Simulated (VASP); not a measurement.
# Er with PBE + D3(BJ) + U: from relaxation to properties, part 4 of 5

What structure does Er take at this level, and what are its properties? The start is a cell from a database of measured crystal structures.

VASP 6.6.1, plane waves and PAW; the level of theory is named at each step.

Still holding for the runs below: The magnetic state follows from one typed start and may not be the lowest. The k-mesh is coarse for a metal. DFT+U on an f shell has many metastable occupations, and no search among them was made.

So far. Step 3 (Magnetic order: antiferromagnetic within the cell): The run ends antiferromagnetic with a largest moment of 3.06 μB, and the mesh shows no gap.

### 7. Relaxing cell and atoms (PBE + D3(BJ) + U)

This step: PBE with D3(BJ), DFT+U (Er f 6 eV), spin-polarised from a ferromagnetic start; plane waves and PAW (Er) (VASP 6.6.1).

System of this step: Er. The structure is hexagonal, space group P6_3/mmc (No. 194). Conventional cell: a = 3.559 Å, b = 3.559 Å, c = 5.587 Å, α = 90.00°, β = 90.00°, γ = 120.00°. Nearest to Er lie 12 Er at 3.47 to 3.56 Å.

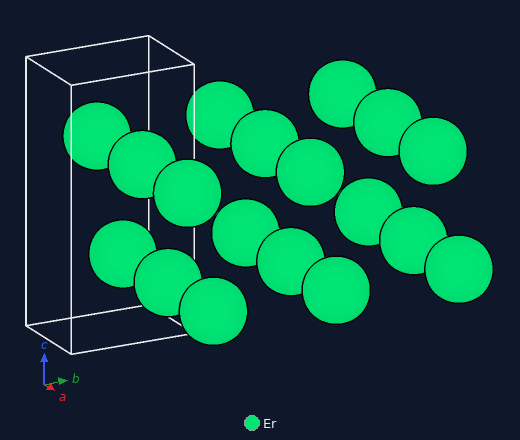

The cell of this step (erbium green). 3×3×1 cells are drawn.

Properties are meant for the cell that this level of theory prefers, so cell and atoms are relaxed first (ISIF = 3) until forces and stress are small; EDIFFG sets the threshold.

The input, INCAR:

```
SYSTEM = Er
PREC = Accurate
ENCUT = 460
EDIFF = 1E-06
NELM = 150
ISMEAR = 1
SIGMA = 0.2
LREAL = .FALSE.
ALGO = Normal
GGA = PE
IVDW = 12
NBANDS = 33
ISPIN = 2
MAGMOM = 3 3
LDAU = .TRUE.
LDAUTYPE = 2
LDAUL = 3
LDAUU = 6
LDAUJ = 0
LDAUPRINT = 1
LASPH = .TRUE.
LMAXMIX = 6
AMIX = 0.2
BMIX = 1E-04
AMIX_MAG = 0.8
BMIX_MAG = 1E-04
LORBIT = 11
LWAVE = .FALSE.
LCHARG = .FALSE.
KPAR = 4
IBRION = 2
NSW = 60
ISIF = 3
EDIFFG = -0.01
```

The input, POSCAR:

```
Er
1.0
    3.5588000000      0.0000000000      0.0000000000
   -1.7794000000      3.0820112070      0.0000000000
    0.0000000000      0.0000000000      5.5874000000
Er
2
Direct
    0.3333333333      0.6666666667      0.2500000000
    0.6666666667      0.3333333333      0.7500000000
```

The input, KPOINTS:

```
Automatic mesh
0
Gamma
7 7 4
0 0 0
```

PAW data sets: Er (PBE family, release 64).

The run is started by

```sh
$ mpirun -np 4 vasp_std
```

What it wrote:

```text
[... set-up lines as in an earlier step ...]
 entering main loop
       N       E                     dE             d eps       ncg     rms          rms(c)
[... 10 cycles as in an earlier step ...]
[... 130 further cycles ...]
[... 10 cycles as in an earlier step ...]
 [... a notice as in an earlier step ...]

   1 F= -.63709060E+01 E0= -.63573121E+01  d E =-.637091E+01  mag=     5.9500
 curvature:   0.00 expect dE= 0.000E+00 dE for cont linesearch  0.000E+00
 trial: gam= 0.00000 g(F)=  0.308E-45 g(S)=  0.756E+00 ort = 0.000E+00 (trialstep = 0.100E+01)
 search vector abs. value=  0.756E+00
 bond charge predicted
       N       E                     dE             d eps       ncg     rms          rms(c)
DAV:   1    -0.291491415410E+03   -0.28578E+03   -0.18745E+03  4849   0.609E+02    0.452E+04
DAV:   2    -0.115481063529E+03    0.17601E+03   -0.49165E+03  4232   0.198E+03    0.205E+04
DAV:   3    -0.354184827740E+02    0.80063E+02   -0.49945E+02  4934   0.473E+02    0.125E+04
DAV:   4     0.199023957805E+02    0.55321E+02   -0.49618E+02  5324   0.167E+02    0.462E+03
DAV:   5     0.145148142239E+02   -0.53876E+01   -0.12209E+02  6127   0.162E+02    0.521E+03
DAV:   6     0.672548063084E+01   -0.77893E+01   -0.81555E+01  4639   0.320E+02    0.594E+03
DAV:   7     0.105793150993E+02    0.38538E+01   -0.10011E+02  5610   0.944E+01    0.532E+03
DAV:   8     0.886872443174E+01   -0.17106E+01   -0.14845E+01  6322   0.575E+01    0.533E+03
DAV:   9     0.782974477055E+01   -0.10390E+01   -0.13165E+01  6318   0.297E+01    0.528E+03
DAV:  10     0.706567239948E+01   -0.76407E+00   -0.83093E+00  6312   0.277E+01    0.525E+03
DAV:  11     0.620643131895E+01   -0.85924E+00   -0.99502E-01  6302   0.120E+01    0.522E+03
DAV:  12     0.475342122498E+01   -0.14530E+01   -0.17624E-01  6206   0.170E+01    0.517E+03
DAV:  13     0.147357313314E+03    0.14260E+03   -0.17989E+01  4828   0.735E+02    0.344E+03
DAV:  14     0.381335278032E+03    0.23398E+03   -0.90883E+01  5519   0.399E+02    0.242E+03
DAV:  15     0.441243710192E+03    0.59908E+02   -0.10126E+02  5823   0.110E+02    0.167E+03
DAV:  16     0.465928759178E+03    0.24685E+02   -0.15363E+02  6158   0.604E+01    0.189E+03
DAV:  17     0.463513976873E+03   -0.24148E+01   -0.26389E+01  6144   0.191E+01    0.197E+03
DAV:  18     0.468090738174E+03    0.45768E+01   -0.37717E+00  6206   0.817E+00    0.197E+03
DAV:  19     0.408929139149E+03   -0.59162E+02   -0.36290E+02  5990   0.163E+01    0.178E+03
DAV:  20     0.468453509777E+03    0.59524E+02   -0.10922E+02  5362   0.309E+01    0.188E+03
DAV:  21     0.456587071756E+03   -0.11866E+02   -0.21816E+02  5869   0.275E+01BRMIX: very serious problems
 the old and the new charge density differ
 old charge density:    43.99997 new   44.00078
BRMIX: very serious problems
 the old and the new charge density differ
 old charge density:    43.99997 new   44.00078
BRMIX: very serious problems
 the old and the new charge density differ
 old charge density:    43.99997 new   44.00078
BRMIX: very serious problems
 the old and the new charge density differ
 old charge density:    43.99997 new   44.00078
    0.163E+03
DAV:  22     0.546797312469E+03    0.90210E+02   -0.16073E+02  5534   0.518E+01BRMIX: very serious problems
 the old and the new charge density differ
 old charge density:    44.00078 new   43.99981
BRMIX: very serious problems
 the old and the new charge density differ
 old charge density:    44.00078 new   43.99981
BRMIX: very serious problems
 the old and the new charge density differ
 old charge density:    44.00078 new   43.99981
BRMIX: very serious problems
 the old and the new charge density differ
 old charge density:    44.00078 new   43.99981
    0.155E+03
DAV:  23     0.556789728930E+03    0.99924E+01   -0.36490E+02  5844   0.417E+01    0.166E+03
DAV:  24     0.684306103362E+03    0.12752E+03   -0.22341E+02  5573   0.853E+01    0.188E+03
DAV:  25     0.671677525987E+03   -0.12629E+02   -0.11870E+02  5784   0.413E+01    0.215E+03
DAV:  26     0.675492319401E+03    0.38148E+01   -0.21748E+01  6090   0.134E+01    0.214E+03
DAV:  27     0.615420086515E+03   -0.60072E+02   -0.41920E+01  5655   0.525E+01    0.149E+03
DAV:  28     0.626481955484E+03    0.11062E+02   -0.36374E+02  5753   0.328E+01    0.154E+03
DAV:  29     0.636895540867E+03    0.10414E+02   -0.42318E+02  6020   0.256E+01    0.158E+03
DAV:  30     0.622920338314E+03   -0.13975E+02   -0.16203E+02  4823   0.536E+01    0.134E+03
DAV:  31     0.488964311575E+03   -0.13396E+03   -0.13790E+03  5696   0.204E+01BRMIX: very serious problems
 the old and the new charge density differ
 old charge density:    43.99989 new   44.00282
BRMIX: very serious problems
 the old and the new charge density differ
 old charge density:    43.99989 new   44.00282
BRMIX: very serious problems
 the old and the new charge density differ
 old charge density:    43.99989 new   44.00282
BRMIX: very serious problems
 the old and the new charge density differ
 old charge density:    43.99989 new   44.00282
    0.114E+03
DAV:  32     0.601893158818E+03    0.11293E+03   -0.96680E+02  5471   0.875E+01BRMIX: very serious problems
 the old and the new charge density differ
 old charge density:    44.00282 new   44.00001
BRMIX: very serious problems
 the old and the new charge density differ
 old charge density:    44.00282 new   44.00001
BRMIX: very serious problems
 the old and the new charge density differ
 old charge density:    44.00282 new   44.00001
BRMIX: very serious problems
 the old and the new charge density differ
 old charge density:    44.00282 new   44.00001
    0.113E+03
DAV:  33     0.531057397307E+03   -0.70836E+02   -0.59620E+02  5759   0.463E+01    0.877E+02
DAV:  34     0.469463794906E+03   -0.61594E+02   -0.98372E+02  5834   0.544E+01BRMIX: very serious problems
 the old and the new charge density differ
 old charge density:    43.99970 new   43.99867
BRMIX: very serious problems
 the old and the new charge density differ
 old charge density:    43.99970 new   43.99867
BRMIX: very serious problems
 the old and the new charge density differ
 old charge density:    43.99970 new   43.99867
BRMIX: very serious problems
 the old and the new charge density differ
 old charge density:    43.99970 new   43.99867
    0.925E+02
DAV:  35     0.518963245919E+03    0.49499E+02   -0.76246E+02  5758   0.806E+01BRMIX: very serious problems
 the old and the new charge density differ
 old charge density:    43.99867 new   44.00143
BRMIX: very serious problems
 the old and the new charge density differ
 old charge density:    43.99867 new   44.00143
BRMIX: very serious problems
 the old and the new charge density differ
 old charge density:    43.99867 new   44.00143
BRMIX: very serious problems
[...]
the old and the new charge density differ
 old charge density:    43.99944 new   44.00106
BRMIX: very serious problems
 the old and the new charge density differ
 old charge density:    43.99944 new   44.00106
BRMIX: very serious problems
 the old and the new charge density differ
 old charge density:    43.99944 new   44.00106
BRMIX: very serious problems
 the old and the new charge density differ
 old charge density:    43.99944 new   44.00106
    0.824E+02
DAV:  45     0.459998152323E+03    0.29332E+03   -0.59848E+02  5426   0.990E+01BRMIX: very serious problems
 the old and the new charge density differ
 old charge density:    44.00106 new   44.00000
BRMIX: very serious problems
 the old and the new charge density differ
 old charge density:    44.00106 new   44.00000
BRMIX: very serious problems
 the old and the new charge density differ
 old charge density:    44.00106 new   44.00000
BRMIX: very serious problems
 the old and the new charge density differ
 old charge density:    44.00106 new   44.00000
    0.376E+02
DAV:  46     0.142768568719E+03   -0.31723E+03   -0.26706E+03  5980   0.584E+01BRMIX: very serious problems
 the old and the new charge density differ
 old charge density:    44.00000 new   44.00045
BRMIX: very serious problems
 the old and the new charge density differ
 old charge density:    44.00000 new   44.00045
BRMIX: very serious problems
 the old and the new charge density differ
 old charge density:    44.00000 new   44.00045
BRMIX: very serious problems
 the old and the new charge density differ
 old charge density:    44.00000 new   44.00045
    0.197E+03
DAV:  47     0.257791001583E+03    0.11502E+03   -0.29619E+03  5640   0.189E+02    0.903E+02
DAV:  48     0.330083769073E+03    0.72293E+02   -0.12196E+03  5621   0.664E+01    0.152E+03
DAV:  49     0.308989161562E+03   -0.21095E+02   -0.17328E+03  5681   0.885E+01    0.228E+03
DAV:  50     0.405961675075E+03    0.96973E+02   -0.71234E+02  5914   0.830E+01    0.141E+03
DAV:  51     0.418928932620E+03    0.12967E+02   -0.28051E+02  5901   0.532E+01    0.953E+02
DAV:  52    -0.147744760007E+02   -0.43370E+03   -0.21292E+02  5134   0.194E+02    0.118E+03
DAV:  53    -0.258379918521E+00    0.14516E+02   -0.48290E+01  4988   0.812E+01    0.130E+03
DAV:  54    -0.118385636982E+01   -0.92548E+00   -0.15606E+01  5919   0.608E+01    0.105E+03
DAV:  55    -0.337890275008E+01   -0.21950E+01   -0.62471E+00  6194   0.336E+01    0.695E+02
DAV:  56    -0.653045949888E+01   -0.31516E+01   -0.11183E+01  6252   0.363E+01    0.749E+02
DAV:  57    -0.509028130194E+01    0.14402E+01   -0.19818E+01  6137   0.516E+01    0.550E+02
DAV:  58    -0.708936146317E+01   -0.19991E+01   -0.43773E+00  4905   0.686E+01    0.640E+02
DAV:  59    -0.893680585906E+01   -0.18474E+01   -0.76454E+00  6246   0.714E+01    0.665E+02
DAV:  60    -0.862737156762E+01    0.30943E+00   -0.11034E+00  6265   0.189E+01    0.673E+02
DAV:  61    -0.756683073174E+01    0.10605E+01   -0.39719E+00  5546   0.500E+01    0.658E+02
DAV:  62    -0.629094629981E+01    0.12759E+01   -0.16557E+01  5136   0.693E+01    0.593E+02
DAV:  63    -0.684233311304E+01   -0.55139E+00   -0.71081E+00  5213   0.720E+01    0.534E+02
DAV:  64    -0.625617701425E+01    0.58616E+00   -0.19405E+00  5877   0.230E+01    0.542E+02
DAV:  65    -0.637278446670E+01   -0.11661E+00   -0.61040E-01  5782   0.553E+01    0.532E+02
DAV:  66    -0.576035626123E+01    0.61243E+00   -0.34570E-01  5372   0.515E+01    0.530E+02
DAV:  67    -0.755271222910E+01   -0.17924E+01   -0.20975E+01  5031   0.652E+01    0.538E+02
DAV:  68    -0.237695832967E+01    0.51758E+01   -0.10916E+00  5394   0.430E+01    0.519E+02
DAV:  69     0.105135278962E+02    0.12890E+02   -0.19613E+00  5480   0.472E+01    0.497E+02
DAV:  70     0.125767658061E+02    0.20632E+01   -0.12537E+00  6199   0.916E+00    0.499E+02
DAV:  71     0.186927312226E+02    0.61160E+01   -0.22126E-01  5694   0.123E+01    0.506E+02
DAV:  72     0.459881881140E+02    0.27295E+02   -0.47125E+01  5185   0.569E+01    0.542E+02
DAV:  73     0.442740767253E+02   -0.17141E+01   -0.86239E-01  6138   0.281E+01    0.523E+02
DAV:  74     0.414816959316E+02   -0.27924E+01   -0.22426E-01  6195   0.105E+01    0.523E+02
DAV:  75     0.375771129948E+02   -0.39046E+01   -0.40574E-01  4425   0.192E+01    0.515E+02
DAV:  76     0.479176938508E+02    0.10341E+02   -0.51063E+00  4700   0.465E+01    0.483E+02
[...]
DAV: 139    -0.681204891653E+01   -0.48861E-01   -0.28632E-02  5935   0.273E+00    0.107E+02
DAV: 140    -0.676793101222E+01    0.44118E-01   -0.13269E-02  4897   0.343E+00    0.101E+02
DAV: 141    -0.667852369564E+01    0.89407E-01   -0.50421E-02  4436   0.707E+00    0.940E+01
DAV: 142    -0.754998748516E+01   -0.87146E+00   -0.93663E-01  4676   0.360E+01    0.872E+01
DAV: 143    -0.752176343087E+01    0.28224E-01   -0.20143E-01  5174   0.437E+00    0.926E+01
DAV: 144    -0.712388749021E+01    0.39788E+00   -0.85303E-02  4519   0.642E+00    0.781E+01
DAV: 145    -0.613034769588E+01    0.99354E+00   -0.55911E-01  4502   0.170E+01    0.728E+01
DAV: 146    -0.567190139571E+01    0.45845E+00   -0.60512E-01  5059   0.181E+01    0.670E+01
DAV: 147    -0.531920329717E+01    0.35270E+00   -0.10490E+01  4459   0.612E+01    0.128E+02
DAV: 148    -0.342119794780E+01    0.18980E+01   -0.84944E+00  6070   0.385E+01    0.105E+02
DAV: 149    -0.305358490062E+01    0.36761E+00   -0.16724E+00  4937   0.292E+01    0.914E+01
DAV: 150    -0.393933689806E+01   -0.88575E+00   -0.99161E-01  6020   0.156E+01
 [... a notice as in an earlier step ...]

   2 F= -.47895126E+01 E0= -.47841925E+01  d E =0.158139E+01  mag=     4.9770
[... from here on, the cycles between the ionic steps are left out ...]
   3 F= -.88534103E+01 E0= -.88529136E+01  d E =-.248250E+01  mag=     6.9707
   4 F= -.88536282E+01 E0= -.88531476E+01  d E =-.248272E+01  mag=     6.9738
   5 F= -.88536894E+01 E0= -.88532252E+01  d E =-.248278E+01  mag=     6.9745
   6 F= -.88531457E+01 E0= -.88528781E+01  d E =-.248224E+01  mag=     7.0000
   7 F= -.88536346E+01 E0= -.88533011E+01  d E =-.248273E+01  mag=     6.9945
   8 F= -.88535166E+01 E0= -.88532038E+01  d E =-.248261E+01  mag=     6.9956
   9 F= -.88536113E+01 E0= -.88532862E+01  d E =-.248271E+01  mag=     6.9947
  10 F= -.88562014E+01 E0= -.88562269E+01  d E =-.259009E-02  mag=     7.0212
  11 F= -.88566017E+01 E0= -.88569465E+01  d E =-.299037E-02  mag=     7.0431
  12 F= -.88568110E+01 E0= -.88571136E+01  d E =-.319966E-02  mag=     7.0397
  13 F= -.88568027E+01 E0= -.88569903E+01  d E =-.319140E-02  mag=     7.0316
  14 F= -.88568525E+01 E0= -.88570672E+01  d E =-.324123E-02  mag=     7.0336
  15 F= -.88568788E+01 E0= -.88571403E+01  d E =-.326751E-02  mag=     7.0367
 curvature:  -1.27 expect dE=-0.781E-04 dE for cont linesearch -0.306E-04
 ZBRENT: interpolating
 opt :   1.5938  next Energy=    -8.856892 (dE=-0.328E-02)
 bond charge predicted
       N       E                     dE             d eps       ncg     rms          rms(c)
DAV:   1    -0.817929963316E+01   -0.15082E-03   -0.29909E-03  5584   0.483E+00    0.492E-01
DAV:   2    -0.817918292398E+01    0.11671E-03   -0.11297E-03  5621   0.472E-01    0.268E-01
DAV:   3    -0.817902718216E+01    0.15574E-03   -0.13049E-04  5318   0.378E-01    0.119E-01
DAV:   4    -0.817897787940E+01    0.49303E-04   -0.76114E-05  6325   0.190E-01    0.135E-01
DAV:   5    -0.817897803770E+01   -0.15830E-06   -0.15995E-05  5649   0.555E-02    0.717E-02
DAV:   6    -0.817895669015E+01    0.21348E-04   -0.59767E-06  4254   0.109E-01    0.560E-02
DAV:   7    -0.817893431666E+01    0.22373E-04   -0.45012E-05  5730   0.257E-01    0.848E-02
DAV:   8    -0.817893587083E+01   -0.15542E-05   -0.16340E-05  5255   0.258E-02    0.819E-02
DAV:   9    -0.817893637191E+01   -0.50108E-06   -0.12984E-06  2362   0.328E-02
  16 F= -.88568639E+01 E0= -.88571457E+01  d E =-.325258E-02  mag=     7.0379
 curvature:  -0.54 expect dE=-0.294E-05 dE for cont linesearch -0.293E-05
 trial: gam=-0.02817 g(F)=  0.137E-46 g(S)=  0.543E-05 ort = 0.150E-03 (trialstep = 0.971E+00)
 search vector abs. value=  0.280E-06
 reached required accuracy - stopping structural energy minimisation
```

The job ended after 10 min (4 MPI ranks of Intel Xeon 6975P-C (Granite Rapids), shared host; peak memory 1.2 GiB; 42 min of CPU time).

(Continued in part 5 of 5.)

[Lines on the potential files, build, host, timing and source positions are cut from VASP's logs without a mark.]

[Logs are printed without paths, hosts, clocks, repeated set-up lines and the standing remarks that a program may print on its own settings, such as how far it seeks lower states.]

[Hosts, paths, dates, database ids (printed as entryN), source tags and the programs' standing remarks are cut or masked in the printed files.]

[A measured line is paired with the nearest computed mode of its activity, which favours agreement.]

[In band tables of VASP the shares of atoms and orbitals are scaled to a sum of 1 inside the atoms' spheres.]
